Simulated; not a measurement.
# Relaxation around Hg on the Ac site in AcCl₃

Hg on the Ac site in AcCl₃, a crystal with space group P6₃/m: charge state −1, in a supercell of 48 atoms. The atoms were relaxed with PBEsol.

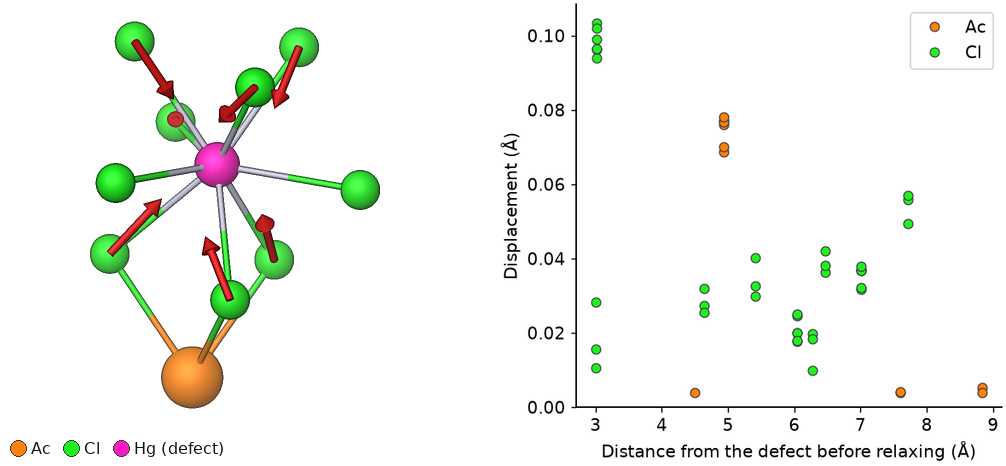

Left: the surroundings of the defect before relaxing, with arrows 15 times as long as the displacements. Right: how far each other atom moves.

The nearest neighbours of the Hg atom are nine Cl. Some of them move toward it and others away: Cl from 3.00–3.01 Å to 2.91–3.02 Å. The largest displacement of another atom is 0.10 Å; beyond 4.5 Å, half the shortest distance between a defect and its periodic image, no atom moves by more than 0.08 Å.

The run (relaxation of atoms, PBEsol, Ac11HgCl36, 48 atoms, charge -1, k-mesh 1×1×1, cutoff 420 eV) took 76 s on 4 threads of Arm Neoverse V1, shared host.
